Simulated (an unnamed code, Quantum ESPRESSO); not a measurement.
# AgI (Fm-3m): what goes wrong in a phonon run

What do faulty inputs do to a phonon run on AgI (Fm-3m)?

Main program and level: Quantum ESPRESSO 7.5; DFT LDA, scalar-relativistic, plane waves, PseudoDojo norm-conserving pseudopotentials.

## Step 1: The starting structure

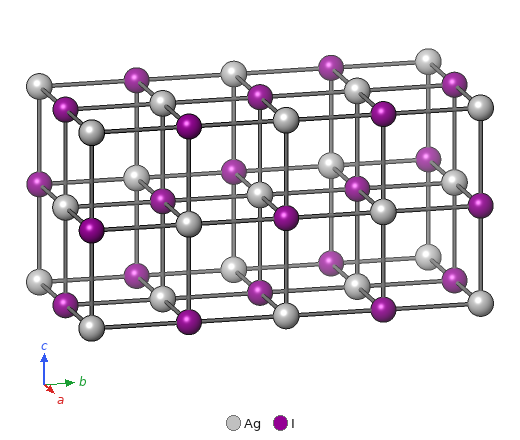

The starting structure, seen slightly off an axis (silver light grey, iodine purple). 1×2×1 cells are drawn. This picture shows the conventional cell, with its axes. Some periodic images of atoms are drawn too.

## Step 2: Ground state

Perturbation theory inherits every error of the wavefunctions, so the threshold is set near the limit of the arithmetic. With a gap, occupations are fixed, which also allows the response to an electric field.

Contents of scf.in:

```
 &control
    calculation='scf',
    prefix='x',
    outdir='./tmp',
    pseudo_dir='./pseudo',
    tprnfor=.true.,
    tstress=.true.,
 /
 &system
    ibrav=0,
    nat=2,
    ntyp=2,
    ecutwfc=86.0,
    occupations='fixed',
    nbnd=15,
 /
 &electrons
    conv_thr=1.0d-12,
    mixing_beta=0.7,
    electron_maxstep=100,
 /
ATOMIC_SPECIES
 Ag    107.8682  Ag.upf
 I     126.9045  I.upf
CELL_PARAMETERS angstrom
    -2.952623489    0.000000000    2.952623489
     0.000000000    2.952623489    2.952623489
    -2.952623489    2.952623489    0.000000000
ATOMIC_POSITIONS crystal
 Ag     0.000000000   0.000000000   0.000000000
 I      0.500000000   0.500000000   0.500000000
K_POINTS automatic
 8 8 8 0 0 0
```

Launch:

```console
OMP_NUM_THREADS=1 mpirun -n 4 pw.x -nk 4 -in scf.in > scf.out
```

Output:

```text
[banners, grids, parts of the stress and lines that vanish by symmetry left out]
Program PWSCF v.7.5
     Message from routine setup:
     using ibrav=0 with symmetry is DISCOURAGED, use correct ibrav instead
[...]
kinetic-energy cutoff     =      86.0000  Ry
     charge density cutoff     =     344.0000  Ry
     scf convergence threshold =      1.0E-12
[...]
Exchange-correlation= SLA  PW   NOGX NOGC
                           (   1   4   0   0   0   0   0)
[...]
48 Sym. Ops., with inversion, found
[...]
number of k points=    29
[...]
End of self-consistent calculation
[...]
highest occupied, lowest unoccupied level (ev):     9.3308    9.4892
!    total energy              =    -336.01920074 Ry
[...]
convergence has been achieved in  11 iterations
[...]
atom    1 type  1   force =     0.00000000    0.00000000   -0.00000000
     atom    2 type  2   force =     0.00000000   -0.00000000   -0.00000000
     Total force =     0.000000     Total SCF correction =     0.000000
[...]
total   stress  (Ry/bohr**3)                   (kbar)     P=       -0.13
[...]
XML data file, charge density, pseudopotentials, collected wavefunctions

   JOB DONE.
```

Run time: 11 s. Hardware: 4 MPI ranks of Arm Neoverse V2, shared host.

This step gave:

```
volume per atom   : 25.74 Å³
pressure          : -0.01300 GPa
gap on the k-mesh : 0.1584 eV
```

The cell stands at -0.013 GPa, close enough for phonons.

## Step 3: Phonons on a q mesh

Linear response treats each wavevector in the unit cell, with no supercell; the 2×2×2 mesh fixes the range of the force constants to be had.

Contents of ph.in:

```
phonons
 &inputph
    prefix='x',
    outdir='./tmp',
    fildyn='x.dyn',
    tr2_ph=1.0d-18,
    epsil=.true.,
    ldisp=.true.,
    nq1=2,
    nq2=2,
    nq3=2,
 /
```

Launch:

```console
OMP_NUM_THREADS=1 mpirun -n 4 ph.x -nk 4 -in ph.in > ph.out
```

Output:

```text
[banners, grids, parts of the stress and lines that vanish by symmetry left out]
[banner, memory and clock lines left out]
Program PHONON v.7.5

     ./tmp/x.save/

     IMPORTANT: XC functional enforced from input :
     Exchange-correlation= PW
                           (   1   4   0   0   0   0   0)
     Any further DFT definition will be discarded
     Please, verify this is what you really want

     G-vector sticks info

     Reading collected, re-writing distributed wavefunctions in ./tmp/

     Dynamical matrices for ( 2, 2, 2)  uniform grid of q-points
     (   3 q-points):
       N         xq(1)         xq(2)         xq(3)
       1   0.000000000   0.000000000   0.000000000
       2   0.353553391  -0.353553391   0.353553391
       3   0.000000000  -0.707106781   0.000000000

     Number and degeneracy of irreps per q-point
       N         xq(1)         xq(2)         xq(3)   N irreps
       1   0.000000000   0.000000000   0.000000000       2
        3   3
       2   0.353553391  -0.353553391   0.353553391       4
        1   2   1   2
       3   0.000000000  -0.707106781   0.000000000       4
        1   1   2   2

     Calculation of q =    0.0000000   0.0000000   0.0000000

     phonons

     bravais-lattice index     =            0
     lattice parameter (alat)  =       7.8908  a.u.
     unit-cell volume          =     347.4168 (a.u.)^3
     number of atoms/cell      =            2
     number of atomic types    =            2
     kinetic-energy cut-off    =      86.0000  Ry
     charge density cut-off    =     344.0000  Ry
     convergence threshold     =      1.0E-18
     beta                      =       0.7000
     number of iterations used =            4
     Exchange-correlation= PW
                           (   1   4   0   0   0   0   0)

     celldm(1)=    7.89082  celldm(2)=    0.00000  celldm(3)=    0.00000
     celldm(4)=    0.00000  celldm(5)=    0.00000  celldm(6)=    0.00000

     crystal axes: (cart. coord. in units of alat)
               a(1) = ( -0.7071  0.0000  0.7071 )
               a(2) = (  0.0000  0.7071  0.7071 )
               a(3) = ( -0.7071  0.7071  0.0000 )

     reciprocal axes: (cart. coord. in units 2 pi/alat)
               b(1) = ( -0.7071 -0.7071  0.7071 )
               b(2) = (  0.7071  0.7071  0.7071 )
               b(3) = ( -0.7071  0.7071 -0.7071 )

     Atoms inside the unit cell:

     Cartesian axes

     site n.  atom      mass           positions (alat units)
        1  Ag    107.8682   tau(    1) = (    0.00000    0.00000    0.00000  )
        2  I     126.9045   tau(    2) = (   -0.70711    0.70711    0.70711  )

     Computing dynamical matrix for
                    q = (   0.0000000   0.0000000   0.0000000 )

     49 Sym.Ops. (with q -> -q+G )

     G cutoff =  542.5535  (  37461 G-vectors)     FFT grid: ( 48, 48, 48)
     number of k points=    29

     PseudoPot. # 1 for Ag read from file:
     ./pseudo/Ag.upf
     Pseudo is Norm-conserving + core correction, Zval = 19.0

     PseudoPot. # 2 for I  read from file:
     ./pseudo/I.upf
     Pseudo is Norm-conserving + core correction, Zval =  7.0

     Mode symmetry, O_h (m-3m)  point group:

     Electric field:
     Dielectric constant
     Born effective charges in two ways

     Atomic displacements:
     There are    2 irreducible representations

     Representation     1      3 modes -  To be done

     Representation     2      3 modes -  To be done

     Alpha used in Ewald sum =   2.8000

     Electric Fields Calculation

      thresh= 1.000E-02 alpha_mix =  0.700 |ddv_scf|^2 =  1.178E-07

      [... iterations left out ...]
      thresh= 1.635E-10 alpha_mix =  0.700 |ddv_scf|^2 =  1.358E-19

     End of electric fields calculation

          Dielectric constant in cartesian axis

          (       8.910909414      -0.000000000      -0.000000000 )
          (      -0.000000000       8.910909414       0.000000000 )
          (      -0.000000000       0.000000000       8.910909414 )

          Effective charges (d Force / dE) in cartesian axis without acoustic sum rule applied (asr)

           atom    1  Ag    Mean Z*:        1.67063
      Ex  (        1.67063       -0.00000        0.00000 )
      Ey  (       -0.00000        1.67063        0.00000 )
      Ez  (        0.00000       -0.00000        1.67063 )
           atom    2  I     Mean Z*:       -1.70280
      Ex  (       -1.70280       -0.00000       -0.00000 )
      Ey  (       -0.00000       -1.70280       -0.00000 )
      Ez  (        0.00000       -0.00000       -1.70280 )

          Effective charges Sum: Mean:       -0.03217
             -0.03217       -0.00000        0.00000
             -0.00000       -0.03217       -0.00000
              0.00000        0.00000       -0.03217

          Effective charges (d Force / dE) in cartesian axis with asr applied:
           atom    1  Ag    Mean Z*:        1.68672
      E*x (        1.68672        0.00000        0.00000 )
      E*y (        0.00000        1.68672        0.00000 )
      E*z (        0.00000       -0.00000        1.68672 )
           atom    2  I     Mean Z*:       -1.68672
      E*x (       -1.68672       -0.00000       -0.00000 )
      E*y (       -0.00000       -1.68672       -0.00000 )
      E*z (       -0.00000        0.00000       -1.68672 )

     Representation #   1 modes #   1   2   3

     Self-consistent Calculation

      thresh= 1.000E-02 alpha_mix =  0.700 |ddv_scf|^2 =  4.600E-08

      [... iterations left out ...]
      thresh= 1.195E-10 alpha_mix =  0.700 |ddv_scf|^2 =  1.325E-20

     End of self-consistent calculation

     Convergence has been achieved

     Representation #   2 modes #   4   5   6

     Self-consistent Calculation

      thresh= 1.000E-02 alpha_mix =  0.700 |ddv_scf|^2 =  4.896E-06

      [... iterations left out ...]
      thresh= 3.782E-10 alpha_mix =  0.700 |ddv_scf|^2 =  9.640E-19

     End of self-consistent calculation

     Convergence has been achieved

     Number of q in the star =    1
     List of q in the star:
          1   0.000000000   0.000000000   0.000000000

          Dielectric constant in cartesian axis

          (       8.910909414      -0.000000000      -0.000000000 )
          (      -0.000000000       8.910909414       0.000000000 )
          (      -0.000000000       0.000000000       8.910909414 )

          Effective charges (d Force / dE) in cartesian axis without acoustic sum rule applied (asr)

           atom    1  Ag    Mean Z*:        1.67063
      Ex  (        1.67063       -0.00000        0.00000 )
      Ey  (       -0.00000        1.67063        0.00000 )
      Ez  (        0.00000       -0.00000        1.67063 )
           atom    2  I     Mean Z*:       -1.70280
      Ex  (       -1.70280       -0.00000       -0.00000 )
      Ey  (       -0.00000       -1.70280       -0.00000 )
      Ez  (        0.00000       -0.00000       -1.70280 )

          Effective charges Sum: Mean:       -0.03217
             -0.03217       -0.00000        0.00000
             -0.00000       -0.03217       -0.00000
              0.00000        0.00000       -0.03217

          Effective charges (d Force / dE) in cartesian axis with asr applied:
           atom    1  Ag    Mean Z*:        1.68672
      E*x (        1.68672        0.00000        0.00000 )
      E*y (        0.00000        1.68672        0.00000 )
      E*z (        0.00000       -0.00000        1.68672 )
           atom    2  I     Mean Z*:       -1.68672
      E*x (       -1.68672       -0.00000       -0.00000 )
      E*y (       -0.00000       -1.68672       -0.00000 )
      E*z (       -0.00000        0.00000       -1.68672 )

          Effective charges (d P / du) in cartesian axis

           atom      1Ag
      Px  (        1.67064       -0.00000        0.00000 )
      Py  (        0.00000        1.67064        0.00000 )
      Pz  (       -0.00000        0.00000        1.67064 )
           atom      2I
      Px  (       -1.70280        0.00000       -0.00000 )
      Py  (       -0.00000       -1.70280        0.00000 )
      Pz  (       -0.00000        0.00000       -1.70280 )

     Diagonalizing the dynamical matrix

     q = (    0.000000000   0.000000000   0.000000000 )

 **************************************************************************
     freq (    1) =       0.041424 [THz] =       1.381749 [cm-1]
     freq (    2) =       0.041424 [THz] =       1.381749 [cm-1]
     freq (    3) =       0.041424 [THz] =       1.381749 [cm-1]
     freq (    4) =       2.255462 [THz] =      75.234112 [cm-1]
     freq (    5) =       2.255462 [THz] =      75.234112 [cm-1]
     freq (    6) =       2.255462 [THz] =      75.234112 [cm-1]
 **************************************************************************

     Mode symmetry, O_h (m-3m)  point group:

     freq (   1-   3) =          1.4  [cm-1]   --> T_1u G_15  G_4- I
     freq (   4-   6) =         75.2  [cm-1]   --> T_1u G_15  G_4- I

     Calculation of q =    0.3535534  -0.3535534   0.3535534
     [... set-up and bands at k+q left out ...]

     Mode symmetry, D_3d (-3m)  point group:

     Atomic displacements:
     There are    4 irreducible representations

     Representation     1      1 modes -  To be done

     Representation     2      2 modes -  To be done

     Representation     3      1 modes -  To be done

     Representation     4      2 modes -  To be done

     Message from routine init_vloc:
     Interpolation table for Vloc re-allocated

     Alpha used in Ewald sum =   2.8000

     Representation #   1 mode #   1

     Self-consistent Calculation

      thresh= 1.000E-02 alpha_mix =  0.700 |ddv_scf|^2 =  3.772E-05

      [... iterations left out ...]
      thresh= 4.913E-10 alpha_mix =  0.700 |ddv_scf|^2 =  1.315E-19

     End of self-consistent calculation

     Convergence has been achieved

     Representation #   2 modes #   2   3

     Self-consistent Calculation

[...]
[... iterations left out ...]
[...]
End of self-consistent calculation

     Convergence has been achieved

     Representation #   3 mode #   4

     Self-consistent Calculation

[...]
[... iterations left out ...]
[...]
End of self-consistent calculation

     Convergence has been achieved

     Representation #   4 modes #   5   6

     Self-consistent Calculation

[...]
[... iterations left out ...]
[...]
End of self-consistent calculation

     Convergence has been achieved

     Number of q in the star =    4
     List of q in the star:
          1   0.353553391  -0.353553391   0.353553391
          2   0.353553391   0.353553391  -0.353553391
          3  -0.353553391  -0.353553391  -0.353553391
          4   0.353553391  -0.353553391  -0.353553391

     Diagonalizing the dynamical matrix

     q = (    0.353553391  -0.353553391   0.353553391 )

 **************************************************************************
     freq (    1) =      -1.269677 [THz] =     -42.351868 [cm-1]
     freq (    2) =      -1.269677 [THz] =     -42.351868 [cm-1]
     freq (    3) =       2.048116 [THz] =      68.317811 [cm-1]
     freq (    4) =       2.048116 [THz] =      68.317811 [cm-1]
     freq (    5) =       2.838388 [THz] =      94.678442 [cm-1]
     freq (    6) =       3.489342 [THz] =     116.391926 [cm-1]
 **************************************************************************

     Mode symmetry, D_3d (-3m)  point group:

     freq (   1-   2) =        -42.4  [cm-1]   --> E_g  L_3
     freq (   3-   4) =         68.3  [cm-1]   --> E_u  L_3'
     freq (   5-   5) =         94.7  [cm-1]   --> A_2u L_2'
     freq (   6-   6) =        116.4  [cm-1]   --> A_1g L_1

     Calculation of q =    0.0000000  -0.7071068   0.0000000
     [... set-up and bands at k+q left out ...]

     Mode symmetry, D_4h(4/mmm) point group:

     Atomic displacements:
     There are    4 irreducible representations

     Representation     1      1 modes -  To be done

     Representation     2      1 modes -  To be done

     Representation     3      2 modes -  To be done

     Representation     4      2 modes -  To be done

     Alpha used in Ewald sum =   2.8000

     Representation #   1 mode #   1

     Self-consistent Calculation

[...]
[... iterations left out ...]
[...]
End of self-consistent calculation

     Convergence has been achieved

     Representation #   2 mode #   2

     Self-consistent Calculation

[...]
[... iterations left out ...]
[...]
End of self-consistent calculation

     Convergence has been achieved

     Representation #   3 modes #   3   4

     Self-consistent Calculation

      thresh= 1.000E-02 alpha_mix =  0.700 |ddv_scf|^2 =  3.963E-07

      [... iterations left out ...]
      thresh= 2.877E-10 alpha_mix =  0.700 |ddv_scf|^2 =  2.349E-19

     End of self-consistent calculation

     Convergence has been achieved

     Representation #   4 modes #   5   6

     Self-consistent Calculation

      thresh= 1.000E-02 alpha_mix =  0.700 |ddv_scf|^2 =  1.807E-05

      [... iterations left out ...]
      thresh= 1.036E-10 alpha_mix =  0.700 |ddv_scf|^2 =  4.547E-20

     End of self-consistent calculation

     Convergence has been achieved

     Number of q in the star =    3
     List of q in the star:
          1   0.000000000  -0.707106781   0.000000000
          2  -0.707106781   0.000000000  -0.000000000
          3  -0.000000000  -0.000000000   0.707106781

     Diagonalizing the dynamical matrix

     q = (    0.000000000  -0.707106781   0.000000000 )

 **************************************************************************
     freq (    1) =       0.961596 [THz] =      32.075393 [cm-1]
     freq (    2) =       0.961596 [THz] =      32.075393 [cm-1]
     freq (    3) =       1.449152 [THz] =      48.338517 [cm-1]
     freq (    4) =       2.910437 [THz] =      97.081716 [cm-1]
     freq (    5) =       2.910437 [THz] =      97.081716 [cm-1]
     freq (    6) =       3.564545 [THz] =     118.900424 [cm-1]
 **************************************************************************

     Mode symmetry, D_4h(4/mmm) point group:

     freq (   1-   2) =         32.1  [cm-1]   --> E_u  X_5' M_5'
     freq (   3-   3) =         48.3  [cm-1]   --> A_2u X_4' M_4'
     freq (   4-   5) =         97.1  [cm-1]   --> E_u  X_5' M_5'
     freq (   6-   6) =        118.9  [cm-1]   --> A_2u X_4' M_4'
```

It took 18 min on 4 MPI ranks; 73 min of CPU time.

Read from the output:

* miss of the charge sum rule: 0.03217 e
* largest acoustic frequency at the zone centre before the sum rule: 1.38 cm⁻¹
* highest optical zone-centre mode (no LO-TO term): 75.23 cm⁻¹
* lowest optical zone-centre mode: 75.23 cm⁻¹
* mean high-frequency dielectric constant: 8.911
* largest Born charge in size (third of the trace): 1.703 e
* lowest mode on the q mesh (acoustic ones at the zone centre apart): -42.35 cm⁻¹

Frequencies (cm⁻¹) at each irreducible wavevector; negative means imaginary. Frequencies by wavevector:

| q (fractions) | star | mode 1 | mode 2 | mode 3 | mode 4 | mode 5 | mode 6 |
| --- | --- | --- | --- | --- | --- | --- | --- |
| 0 0 0 | 1 | 1.38 | 1.38 | 1.38 | 75.23 | 75.23 | 75.23 |
| 0 0 -0.5 | 4 | -42.35 | -42.35 | 68.32 | 68.32 | 94.68 | 116.4 |
| 0 -0.5 -0.5 | 3 | 32.08 | 32.08 | 48.34 | 97.08 | 97.08 | 118.9 |

Optical modes; normalised displacements of the dynamical-matrix file. The modes at Γ (shares of kinetic energy by element, %):

| mode | frequency (cm⁻¹) | symmetry | Ag % | I % |
| --- | --- | --- | --- | --- |
| 1 | 75.2 | T1u | 54 | 46 |
| 2 | 75.2 | T1u | 54 | 46 |
| 3 | 75.2 | T1u | 54 | 46 |

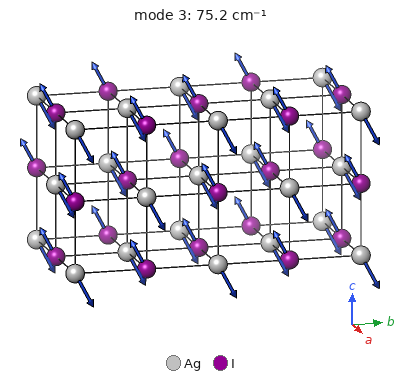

Displacement patterns of mode 3 at Γ; arrows are exaggerated. 1×2×1 conventional cells are drawn. Some periodic images of atoms are drawn too.

Born charge (rows field, columns displacement), before the sum rule (e), principal values of the symmetric part by kind of site:

| atom | atoms with these values | low | middle | high | mean |
| --- | --- | --- | --- | --- | --- |
| Ag1 | 1 | 1.67 | 1.67 | 1.67 | 1.67 |
| I2 | 1 | -1.70 | -1.70 | -1.70 | -1.70 |

In full for Ag1:

```
1.67 0.00 0.00
0.00 1.67 0.00
0.00 0.00 1.67
```

High-frequency dielectric tensor:

```
8.91 0.00 0.00
0.00 8.91 0.00
0.00 0.00 8.91
```

The acoustic modes at Γ come out as far as 1.4 cm⁻¹ from zero, where they should vanish, a small numerical error; the Born charges miss their sum rule by 0.032 e, which is fair.

## Step 4: Linear response at Γ: ldisp without a mesh

A fault is put into the input on purpose.

It starts from a fresh copy of the ground state of step 2.

Contents of ph.in:

```
phonons
 &inputph
    prefix='x',
    outdir='./tmp',
    fildyn='b.dyn',
    tr2_ph=1.0d-18,
    epsil=.true.,
    ldisp=.true.,
 /
0.000000000 0.000000000 0.000000000
```

Output:

```text
[banner, memory and clock lines left out]
Program PHONON v.7.5

     ./tmp/x.save/

     IMPORTANT: XC functional enforced from input :
     Exchange-correlation= PW
                           (   1   4   0   0   0   0   0)
     Any further DFT definition will be discarded
     Please, verify this is what you really want

     G-vector sticks info

     Reading collected, re-writing distributed wavefunctions in ./tmp/

 %%%%%%%%%%%%%%%%%%%%%%%%%%%%%%%%%%%%%%%%%%%%%%%%%%%%%%%%%%%%%%%%%%%%%%%%%%%%%%
     Error in routine phq_readin (1):
     nq1, nq2, and nq3 must be greater than 0
 %%%%%%%%%%%%%%%%%%%%%%%%%%%%%%%%%%%%%%%%%%%%%%%%%%%%%%%%%%%%%%%%%%%%%%%%%%%%%%

[abort message of the MPI launcher left out]
     stopping ...
[abort message of the MPI launcher left out]

```

Run time: 0.79 s. Hardware: 4 MPI ranks.

The program refused the input: “Error in routine phq_readin (1): nq1, nq2, and nq3 must be greater than 0”.

The fault: ldisp without a mesh.

ldisp needs nq1, nq2 and nq3.

## Step 5: Summary of results

```
Ldisp without a mesh (ph.x) : refused: Error in routine phq_readin (1): nq1, nq2, and nq3 must be greater than 0
```

An error message ends the chain for ldisp without a mesh.

[Host names and launcher messages were left out of these logs when they were recorded.]

[Logs are printed without paths, hosts, clocks, repeated set-up lines and the standing remarks that a program may print on its own settings, such as how far it seeks lower states.]

[Hosts, paths, dates, database ids (printed as entryN), source tags and the programs' standing remarks are cut or masked in the printed files.]
